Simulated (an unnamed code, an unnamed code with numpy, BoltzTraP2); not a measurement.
# MgO (Periclase): electron mobility, acoustic against temperature, fitted and tested on a withheld row

The database entry behind the starting cell differs from later determinations by our own check (about 0.1 % long), so it need not match the best structure at ambient conditions.

System: MgO (Periclase), 1 Mg and 1 O in the cell, space group Fm-3m. Cell as run: a = 2.982, b = 2.982, c = 2.982 Å, angles 60.0, 60.0, 60.0°, 2 atoms. From the study “What limits the mobility in MgO (Periclase)”.

Method: DFT PBEsol, scalar-relativistic, plane waves, PAW (unnamed code). Settings shared by all rows: cutoff 420 eV. The relaxation-time mobilities include in-scattering, computed again from the inputs after a first pass without it. The continuum model cannot tell whether a carrier traps itself on a few atoms, as holes do in many halides and oxides. Two models stand side by side: the polaron model dresses the carrier and counts polar modes alone, while the relaxation-time model keeps the bare mass and adds acoustic and impurity scattering, so their mobilities need not agree. Hellwarth's formula also reads low where kT is well under the phonon energy, by about 3kT/2ħω. These are closed-form models on parabolic, isotropic bands, good for trends.

Models at n = N_ionised = 1e16 cm^-3; no intervalley or optical deformation scattering.

Results; the value marked ? is withheld:

| temperature (K) | electron mobility, acoustic (cm²/Vs) |
| --- | --- |
| 100 | 41200 |
| 150 | 22400 |
| 200 | 14600 |
| 300 | ? |
| 400 | 5150 |
| 500 | 3690 |
| 700 | 2230 |

**Question.** What electron mobility, acoustic should the row at temperature = 300 K hold? Fit a suitable law to the other rows.

**Law.** Phonon-limited mobilities often follow a power of the temperature over a limited range, a straight line of ln μ against ln T. Only rows from 200 K up are used. In symbols, ln μ = c0 + c1 ln T, with electron mobility, acoustic in cm²/Vs.

**Fit.** Least squares on 4 rows: the means are 6.01388 for ln T and 8.5147 for ln μ; the sums about the means are Sxx = 0.841449 and Sxy = -1.26221. So c1 = Sxy/Sxx = -1.5 and c0 = 8.5147 − c1 × 6.01388 = 17.536.

| temperature (K) | ln T | ln μ | computed | fit | computed − fit |
| --- | --- | --- | --- | --- | --- |
| 200 | 5.2983 | 9.5888 | 14600 | 14596.7 | 3.3 |
| 400 | 5.9915 | 8.5468 | 5150 | 5160.3 | -10.3 |
| 500 | 6.2146 | 8.2134 | 3690 | 3692.7 | -2.7 |
| 700 | 6.5511 | 7.7098 | 2230 | 2229.1 | 0.9 |

The exponent is c1 = -1.5, so μ goes as T^-1.5 over this range. This recovers the T^(−3/2) law that the deformation-potential formula has built in.

**Prediction.** At temperature = 300 K, ln T = 5.7038, the fit gives ln μ = 8.9803, so the law predicts 7945.0 cm²/Vs. The computed value is 7930 cm²/Vs, 15.0 below the prediction (0.2 % of it). The row lies between fitted rows, so this is an interpolation.

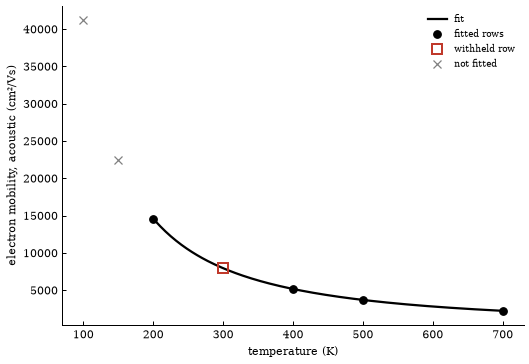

The rows, the fitted law and the withheld row.

Measured cost of this study's runs, whether or not they are used above (PBEsol, MgO, 2 atoms), all on 4 threads of Arm Neoverse V2, shared host:

| program | run | k-mesh | cutoff | dense mesh | runs | wall time |
| --- | --- | --- | --- | --- | --- | --- |
| unnamed code | SCF | 8×8×8 | 420 eV | – | 1 | 0.75 s |
| unnamed code | SCF | 10×10×10 | 420 eV | – | 1 | 0.38 s |
| unnamed code | SCF, dense-mesh levels and bands, from a saved state | 10×10×10 | 420 eV | 24×24×24 | 1 | 1.3 s |
| unnamed code | SCF and states at listed k-points, from a saved state | 10×10×10 | 420 eV | – | 1 | 0.62 s |
| BoltzTraP2 | BoltzTraP2 interpolation and integration | – | – | 24×24×24 | 1 | 8.5 s |
| unnamed code | SCF and states at listed k-points | 8×8×8 | 420 eV | – | 6 | 0.38 to 0.54 s each |
| unnamed code | DFPT phonons | 10×10×10 | 420 eV | – | 1 | 2.5 s |

[Hosts, paths, dates, database ids (printed as entryN), source tags and the programs' standing remarks are cut or masked in the printed files.]
